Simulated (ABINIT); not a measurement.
**Li2O (Fm-3m): a self-consistent loop beyond G0W0, cycle by cycle**

Wanted: G0W0 and self-consistent gaps of Li2O (Fm-3m), with the cost of the cycles.

Method: LDA and many-body steps on it, plane waves, in ABINIT 10.8.3.

## (1) The starting structure

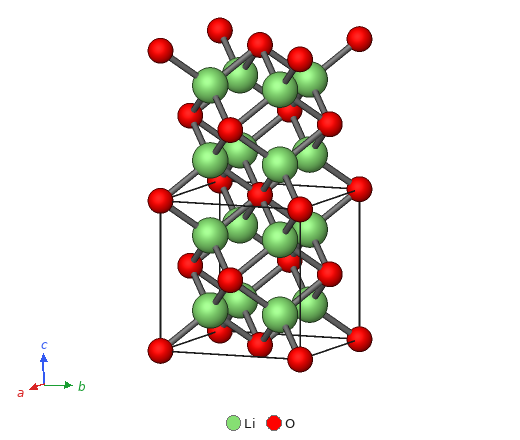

Start, viewed slightly off an axis; lithium green, oxygen red. 1×1×2 cells are drawn. This picture shows the conventional cell, with its axes. Some periodic images of atoms are drawn too.

As a file:

```cif
data_structure
_symmetry_space_group_name_H-M 'P 1'
_symmetry_Int_Tables_number 1
_cell_length_a 3.2598
_cell_length_b 3.2598
_cell_length_c 3.2598
_cell_angle_alpha 60.000
_cell_angle_beta 60.000
_cell_angle_gamma 60.000
_cell_volume 24.49
loop_
_atom_site_label
_atom_site_type_symbol
_atom_site_fract_x
_atom_site_fract_y
_atom_site_fract_z
_atom_site_occupancy
Li1 Li 0.25000 0.25000 0.25000 1
Li2 Li 0.75000 0.75000 0.75000 1
O3 O 0.00000 0.00000 0.00000 1
```

The cell and positions come from the Crystallography Open Database and are kept as given unless a step says otherwise.

## (2) Empty states on the mesh, 4×4×4 mesh, 39 bands

This step: ABINIT 10.8.3; DFT, LDA, plane waves, norm-conserving pseudopotentials.

The sums over transitions need many empty states on a uniform mesh; this step solves for them.

File run.abi:

```
acell 3*1.0 Angstrom
rprim 
  0.000000000000 2.305000000000 2.305000000000
  2.305000000000 0.000000000000 2.305000000000
  2.305000000000 2.305000000000 0.000000000000
ntypat 2
znucl 3 8
natom 3
typat 1 1 2
xred 
  0.250000000000 0.250000000000 0.250000000000
  0.750000000000 0.750000000000 0.750000000000
  0.000000000000 0.000000000000 0.000000000000
pp_dirpath "pseudos"
pseudos "Li.upf, O.upf"
ecut 36
ngkpt 4 4 4
nshiftk 1
shiftk 0 0 0
kptopt 1
chksymbreak 0
iscf -2
irdden 1
istwfk *1
nband 39
nbdbuf 4
tolwfr 1e-09
nstep 60
prtvol 0
indata_prefix "in"
outdata_prefix "out"
tmpdata_prefix "tmp"
```

On the command line:

```console
OMP_NUM_THREADS=1 mpirun -n 4 abinit run.abi > log
```

Numbers of over 12 decimals in the logs are rounded to 6 here.

The program printed:

```text
.Version 10.8.3 of ABINIT. v10.8.2 released Aug 2026.

 Symmetries : space group Fm -3 m (#225); Bravais cF (face-center cubic)
[... echo of the input left out ...]
== DATASET  1 ==================================================================
-   mpi_nproc: 4, omp_nthreads: 1 (-1 if OMP is not activated)

--- !DatasetInfo
iteration_state: {dtset: 1, }
dimensions: {natom: 3, nkpt: 8, mband: 39, nsppol: 1, nspinor: 1, nspden: 1, mpw: 1724, }
cutoff_energies: {ecut:  36.0, pawecutdg:  -1.0, }
[...]
1.03605    1.03605    1.04509    1.20495    1.72840    1.72840    1.72840    1.80955
   1.80955    1.86131    1.86131    1.86131    1.93558    1.93558    1.93558    2.15627
   2.15627    2.15627    2.17348    2.48567    2.48670    2.49227    2.49699
 prteigrs : prtvol=0 or 1, do not print more k-points.

== END DATASET(S) ==============================================================
================================================================================

 -outvars: echo values of variables after computation  --------
            nband          39
             nkpt           8
          spgroup         225
 [... the other variables as echoed above ...]

 Calculation completed.
```

The job ended after 4.6 s (4 MPI ranks of Intel Xeon Platinum 8559C (Emerald Rapids), shared host; peak memory 0.27 GiB).

This step gave:

- gap: 4.840 eV
- k of the valence top: 0, 0, 0
- k of the conduction bottom: 0.5, 0.5, 0
- least direct gap: 5.306 eV
- k points computed: 8
- lowest point of the top converged band, above the valence top: 56.5695 eV

On this mesh the gap is 4.840 eV.

The density comes from a self-consistent run that is not shown.

## (3) Screening, 4×4×4 mesh, 35 bands, screening to 130.6 eV

The RPA dielectric matrix is built and inverted for each q.

This step: RPA screening on LDA, plane waves, norm-conserving pseudopotentials.

Edit run.abi of step 2 so:

```diff
@@ -21,10 +21,11 @@
 chksymbreak 0
-iscf -2
-irdden 1
 istwfk *1
-nband 39
-nbdbuf 4
-tolwfr 1e-09
-nstep 60
-prtvol 0
+occopt 1
+irdwfk 1
+optdriver 3
+nband 35
+ecuteps 4.8
+inclvkb 2
+awtr 1
+symchi 1
 indata_prefix "in"
```

The program printed:

```text
.Version 10.8.3 of ABINIT. v10.8.2 released Aug 2026.

 Symmetries : space group Fm -3 m (#225); Bravais cF (face-center cubic)
[... echo of the input left out ...]
== DATASET  1 ==================================================================
-   mpi_nproc: 4, omp_nthreads: 1 (-1 if OMP is not activated)

--- !DatasetInfo
iteration_state: {dtset: 1, }
dimensions: {natom: 3, nkpt: 8, mband: 35, nsppol: 1, nspinor: 1, nspden: 1, mpw: 1724, }
cutoff_energies: {ecut:  36.0, pawecutdg:  -1.0, }
electrons: {nelect:   1.20000000E+01, charge:   0.00000000E+00, occopt:   1.00000000E+00, tsmear:   1.00000000E-02, }

 SCREENING: Calculation of the susceptibility and dielectric matrices

 Based on a program developped by R.W. Godby, V. Olevano, G. Onida, and L. Reining.
 Incorporated in ABINIT by V. Olevano, G.-M. Rignanese, and M. Torrent.
.Using double precision arithmetic ; gwpc =  8

[... cell and pseudopotentials left out ...]
--------------------------------------------------------------------------------

 ==== K-mesh for the wavefunctions ====
 Number of points in the irreducible wedge :     8
[... list of points left out ...]
 Together with 48 symmetry operations and time-reversal symmetry
 yields    64 points in the full Brillouin Zone.

 ==== Q-mesh for the screening function ====
 Number of points in the irreducible wedge :     8
[... list of points left out ...]
 Together with 48 symmetry operations and time-reversal symmetry
 yields    64 points in the full Brillouin Zone.

 setmesh: FFT mesh size selected  =    24x   24x   24
          total number of points  =        13824

 vcoul_init : cutoff-mode = AUXILIARY_FUNCTION
 q-points for optical limit:   1
     1)      0.000010    0.000020    0.000030

- screening: taking advantage of time-reversal symmetry
- Maximum band index for partially occupied states nbvw = 6
- Remaining bands to be divided among processors   nbcw = 29
- Number of bands treated by each node ~7

 Number of electrons calculated from density =   12.0000; Expected =   12.0000
 average of density, n =  0.072601
 r_s =    1.4870
 omega_plasma =   25.9912 [eV]

 calculating chi0 at frequencies [eV] :
  1    0.000000E+00    0.000000E+00
  2    0.000000E+00    2.599121E+01

--------------------------------------------------------------------------------
  q-point number  1        q = ( 0.000000, 0.000000, 0.000000) [r.l.u.]
--------------------------------------------------------------------------------
[... chi0 elements left out ...]
 For q-point:  0.000010 0.000020 0.000030
  dielectric constant =   2.8281
  dielectric constant without local fields =   3.0729

  Average fulfillment of the sum rule on Im[epsilon] for q-point    1 :     49.23  [%]
[... wings left out ...]
  q-point number  2        q = ( 0.250000, 0.000000, 0.000000) [r.l.u.]
--------------------------------------------------------------------------------
[... chi0 elements left out ...]
  Average fulfillment of the sum rule on Im[epsilon] for q-point    2 :     68.29  [%]

 [... 6 further q-points ...]
```

Wall time 3.8 s (4 MPI ranks); peak memory 0.42 GiB.

This step gave:

* ε∞ with local fields, on this mesh, along the program's q direction: 2.828
* the same without local fields: 3.073
* plasma frequency: 25.99 eV
* plane waves in the screening matrix: 65

Local fields lower ε∞ by 8 %. On a Γ-centred mesh this coarse the value itself is usually too large, while a short band sum pulls it down.

## (4) G0W0

The self-energy is evaluated for the states that the input lists, and the levels follow from it, in one-shot runs by the linearised quasiparticle equation.

This step: G0W0 on LDA, plane waves, norm-conserving pseudopotentials.

Edit run.abi of step 3 so:

```diff
@@ -24,8 +24,17 @@
 irdwfk 1
-optdriver 3
+optdriver 4
 nband 35
+gwcalctyp 0
+ecutsigx 36
+symsigma 1
+nkptgw 2
+kptgw 
+  0.0000000000 0.0000000000 0.0000000000
+  0.5000000000 0.5000000000 0.0000000000
+bdgw 
+  4 10
+  5 9
 ecuteps 4.8
-inclvkb 2
-awtr 1
-symchi 1
+irdscr 1
+ppmodel 1
 indata_prefix "in"
```

The program printed:

```text
.Version 10.8.3 of ABINIT. v10.8.2 released Aug 2026.

 Symmetries : space group Fm -3 m (#225); Bravais cF (face-center cubic)
[... echo of the input left out ...]
== DATASET  1 ==================================================================
-   mpi_nproc: 4, omp_nthreads: 1 (-1 if OMP is not activated)

--- !DatasetInfo
iteration_state: {dtset: 1, }
dimensions: {natom: 3, nkpt: 8, mband: 35, nsppol: 1, nspinor: 1, nspden: 1, mpw: 1724, }
cutoff_energies: {ecut:  36.0, pawecutdg:  -1.0, }
electrons: {nelect:   1.20000000E+01, charge:   0.00000000E+00, occopt:   1.00000000E+00, tsmear:   1.00000000E-02, }

 SIGMA: Calculation of the GW corrections

 Based on a program developped by R.W. Godby, V. Olevano, G. Onida, and L. Reining.
 Incorporated in ABINIT by V. Olevano, G.-M. Rignanese, and M. Torrent.
.Using double precision arithmetic ; gwpc =  8

[... cell and pseudopotentials left out ...]
--------------------------------------------------------------------------------

 ==== K-mesh for the wavefunctions ====
 Number of points in the irreducible wedge :     8
[... list of points left out ...]
 Together with 48 symmetry operations and time-reversal symmetry
 yields    64 points in the full Brillouin Zone.

 ==== Q-mesh for screening function ====
 Number of points in the irreducible wedge :     8
[... list of points left out ...]
 Together with 48 symmetry operations and time-reversal symmetry
 yields    64 points in the full Brillouin Zone.

 vcoul_init : cutoff-mode = AUXILIARY_FUNCTION
 q-points for optical limit:   1
     1)      0.000010    0.000020    0.000030
 setmesh: FFT mesh size selected  =    36x   36x   36
          total number of points  =        46656

 Number of electrons calculated from density =   12.0000; Expected =   12.0000
 average of density, n =  0.072601
 r_s =    1.4870
 omega_plasma =   25.9912 [eV]

 === KS Band Gaps ===
  >>>> For spin  1
   Minimum direct gap =   5.3066 [eV], located at k-point      :   0.0000  0.0000  0.0000
   Fundamental gap    =   4.8404 [eV], Top of valence bands at :   0.0000  0.0000  0.0000
                                       Bottom of conduction at :   0.5000  0.5000  0.0000
 SIGMA fundamental parameters:
 PLASMON POLE MODEL  1
 number of plane-waves for SigmaX                 1687
 number of plane-waves for SigmaC and W             65
 number of plane-waves for wavefunctions          1687
 number of bands                                    35
 number of independent spin polarizations            1
 number of spinorial components                      1
 number of k-points in IBZ                           8
 number of q-points in IBZ                           8
 number of symmetry operations                      48
 number of k-points in BZ                           64
 number of q-points in BZ                           64
 number of frequencies for dSigma/dE                 9
 frequency step for dSigma/dE [eV]                0.25
 number of omega for Sigma on real axis              0
 max omega for Sigma on real axis  [eV]           0.00
 zcut for avoiding poles [eV]                     0.10

 EPSILON^-1 parameters (SCR file):
 dimension of the eps^-1 matrix on file             65
 dimension of the eps^-1 matrix used                65
 number of plane-waves for wavefunctions          1687
 number of bands                                    35
 number of q-points in IBZ                           8
 number of frequencies                               2
 number of real frequencies                          1
 number of imag frequencies                          1

 matrix elements of self-energy operator (all in [eV])

 Perturbative Calculation

--- !SelfEnergy_ee
iteration_state: {dtset: 1, }
kpoint     : [   0.000,    0.000,    0.000, ]
spin       : 1
KS_gap     :    5.307
QP_gap     :    7.702
Delta_QP_KS:    2.395
data: !SigmaeeData |
     Band     E0 <VxcDFT>   SigX SigC(E0)      Z dSigC/dE  Sig(E)    E-E0       E
        4   0.575 -19.074 -24.686   4.236   0.792  -0.263 -20.163  -1.090  -0.514
        5   0.575 -19.074 -24.686   4.236   0.792  -0.263 -20.163  -1.090  -0.514
        6   0.575 -19.074 -24.686   4.236   0.792  -0.263 -20.163  -1.090  -0.514
        7   5.882 -10.964  -6.079  -3.344   0.848  -0.179  -9.658   1.306   7.188
        8  12.234  -9.780  -3.533  -3.797   0.858  -0.166  -7.678   2.102  14.336
        9  12.234  -9.780  -3.533  -3.797   0.858  -0.166  -7.678   2.102  14.336
[...]
--- !SelfEnergy_ee
iteration_state: {dtset: 1, }
kpoint     : [   0.500,    0.500,    0.000, ]
spin       : 1
KS_gap     :    6.272
QP_gap     :    8.891
Delta_QP_KS:    2.618
data: !SigmaeeData |
     Band     E0 <VxcDFT>   SigX SigC(E0)      Z dSigC/dE  Sig(E)    E-E0       E
[...]
7   5.416  -8.711  -3.876  -3.284   0.859  -0.164  -7.378   1.333   6.749
        8  13.891 -12.976  -5.959  -4.220   0.814  -0.228 -10.699   2.277  16.168
        9  13.891 -12.976  -5.959  -4.220   0.814  -0.228 -10.699   2.277  16.168

== END DATASET(S) ==============================================================
================================================================================

 -outvars: echo values of variables after computation  --------
           etotal      0.0000000000E+00
            nband          35
             nkpt           8
          spgroup         225
 [... the other variables as echoed above ...]

 Calculation completed.
```

It took 2.4 s on 4 MPI ranks; peak memory 0.13 GiB.

Numbers from this step:

| Item | Value |
| --- | --- |
| G0W0 gap on the points computed | 7.263 eV |
| starting gap on the mesh | 4.840 eV |
| k of the valence top | 0, 0, 0 |
| k of the conduction bottom | 0.5, 0.5, 0 |
| Z at the valence top | 0.792 |
| Z at the conduction bottom | 0.859 |
| least direct G0W0 gap on the computed points | 7.702 eV |

The gap on the mesh goes from 4.84 eV to 7.26 eV, a correction of +2.42 eV.

## (5) evGW0, cycle 1

This step: evGW0 on LDA, plane waves, norm-conserving pseudopotentials.

Edit run.abi of step 4 so:

```diff
@@ -26,12 +26,24 @@
 nband 35
-gwcalctyp 0
+gwcalctyp 10
 ecutsigx 36
 symsigma 1
-nkptgw 2
+nkptgw 8
 kptgw 
   0.0000000000 0.0000000000 0.0000000000
+  0.2500000000 0.0000000000 0.0000000000
+  0.5000000000 0.0000000000 0.0000000000
+  0.2500000000 0.2500000000 0.0000000000
+  0.5000000000 0.2500000000 0.0000000000
+  -0.2500000000 0.2500000000 0.0000000000
   0.5000000000 0.5000000000 0.0000000000
+  -0.2500000000 0.5000000000 0.2500000000
 bdgw 
-  4 10
-  5 9
+  1 10
+  1 10
+  1 10
+  1 10
+  1 10
+  1 10
+  1 10
+  1 10
 ecuteps 4.8
```

The program printed:

```text
.Version 10.8.3 of ABINIT. v10.8.2 released Aug 2026.

 Symmetries : space group Fm -3 m (#225); Bravais cF (face-center cubic)
[... echo of the input left out ...]
== DATASET  1 ==================================================================
-   mpi_nproc: 4, omp_nthreads: 1 (-1 if OMP is not activated)

--- !DatasetInfo
iteration_state: {dtset: 1, }
dimensions: {natom: 3, nkpt: 8, mband: 35, nsppol: 1, nspinor: 1, nspden: 1, mpw: 1724, }
cutoff_energies: {ecut:  36.0, pawecutdg:  -1.0, }
electrons: {nelect:   1.20000000E+01, charge:   0.00000000E+00, occopt:   1.00000000E+00, tsmear:   1.00000000E-02, }

 SIGMA: Calculation of the GW corrections

 Based on a program developped by R.W. Godby, V. Olevano, G. Onida, and L. Reining.
 Incorporated in ABINIT by V. Olevano, G.-M. Rignanese, and M. Torrent.
.Using double precision arithmetic ; gwpc =  8

[... cell and pseudopotentials left out ...]
--------------------------------------------------------------------------------

 ==== K-mesh for the wavefunctions ====
 Number of points in the irreducible wedge :     8
[... list of points left out ...]
 Together with 48 symmetry operations and time-reversal symmetry
 yields    64 points in the full Brillouin Zone.

 ==== Q-mesh for screening function ====
 Number of points in the irreducible wedge :     8
[... list of points left out ...]
 Together with 48 symmetry operations and time-reversal symmetry
 yields    64 points in the full Brillouin Zone.

 vcoul_init : cutoff-mode = AUXILIARY_FUNCTION
 q-points for optical limit:   1
     1)      0.000010    0.000020    0.000030
 setmesh: FFT mesh size selected  =    36x   36x   36
          total number of points  =        46656

 Number of electrons calculated from density =   12.0000; Expected =   12.0000
[...]
QP_gap     :    8.891
Delta_QP_KS:    2.618
data: !SigmaeeData |
     Band     E_DFT   <VxcDFT>   E(N-1)  <Hhartree>   SigX  SigC[E(N-1)]    Z     dSigC/dE  Sig[E(N)]  DeltaE  E(N)_pert E(N)_diago
[...]
--- !SelfEnergy_ee
iteration_state: {dtset: 1, }
kpoint     : [  -0.250,    0.500,    0.250, ]
spin       : 1
KS_gap     :    8.573
QP_gap     :   11.499
Delta_QP_KS:    2.926
data: !SigmaeeData |
     Band     E_DFT   <VxcDFT>   E(N-1)  <Hhartree>   SigX  SigC[E(N-1)]    Z     dSigC/dE  Sig[E(N)]  DeltaE  E(N)_pert E(N)_diago
[...]
9    14.542   -13.685    14.542    28.227    -6.652    -4.299     0.806    -0.241   -11.483     2.203    16.744    17.276
       10    14.542   -13.685    14.542    28.227    -6.652    -4.299     0.806    -0.241   -11.483     2.203    16.744    17.276

 New Fermi energy :        1.133155E-01 Ha ,    3.083472E+00 eV
 New Exchange energy :    -6.585779E+00 Ha ,   -1.792082E+02 eV

 === QP Band Gaps ===
  >>>> For spin  1
   Minimum direct gap =   8.2228 [eV], located at k-point      :   0.0000  0.0000  0.0000
   Fundamental gap    =   7.7685 [eV], Top of valence bands at :   0.0000  0.0000  0.0000
                                       Bottom of conduction at :   0.5000  0.5000  0.0000

 writing QP data on file : out_QPS

 Convergence of QP corrections
 >>>>> For spin  1 <<<<<
.  kptgw no:  1; Maximum DeltaE = (  -8.845   0.036) for band index:  1
.  kptgw no:  2; Maximum DeltaE = (  -8.589   0.004) for band index:  1
.  kptgw no:  3; Maximum DeltaE = (  -8.557   0.029) for band index:  2
[...]
.  kptgw no:  7; Maximum DeltaE = (  -8.718   0.038) for band index:  1
.  kptgw no:  8; Maximum DeltaE = (  -8.339   0.009) for band index:  2

== END DATASET(S) ==============================================================
================================================================================

 -outvars: echo values of variables after computation  --------
           etotal      0.0000000000E+00
            nband          35
             nkpt           8
          spgroup         225
 [... the other variables as echoed above ...]

 Calculation completed.
```

It took 8.3 s on 4 MPI ranks; peak memory 0.65 GiB; 32 s of CPU time.

Numbers from this step:

| Item | Value |
| --- | --- |
| quasiparticle gap on the mesh | 7.769 eV |
| gap of the density functional on the mesh | 4.840 eV |
| k of the valence top | 0, 0, 0 |
| k of the conduction bottom | 0.5, 0.5, 0 |
| Z at the valence top | 0.792 |
| Z at the conduction bottom | 0.859 |
| least direct quasiparticle gap on the computed points | 8.223 eV |

Against G0W0 in ABINIT (4×4×4 mesh, 35 bands, screening to 130.6 eV, Godby-Needs plasmon pole), the gap moves by +0.506 eV. This first cycle still uses the starting levels; it takes the full correction, at all points of the mesh, and its linearised value is 7.263 eV.

(Part 1 of 2 ends here.)

[Paths, hosts, dates, memory and timing lines, banners, echoed tables and standing remarks are left out of the program output.]

[Logs are printed without paths, hosts, clocks, repeated set-up lines and the standing remarks that a program may print on its own settings, such as how far it seeks lower states.]

[Runs of the session that timed out or met a known fault of the program may be left out.]

[Hosts, paths, dates, database ids (printed as entryN), source tags and the programs' standing remarks are cut or masked in the printed files.]

[G0W0 gaps are taken among the corrected bands and points alone; a level outside them can change the order at an edge.]

[Where the unnamed code stands beside ABINIT at settings called matched, ABINIT's density can come from a denser mesh and the files from another edition; pairs whose starting gaps differed by over 0.03 eV were left out, so agreement reads better than it is.]
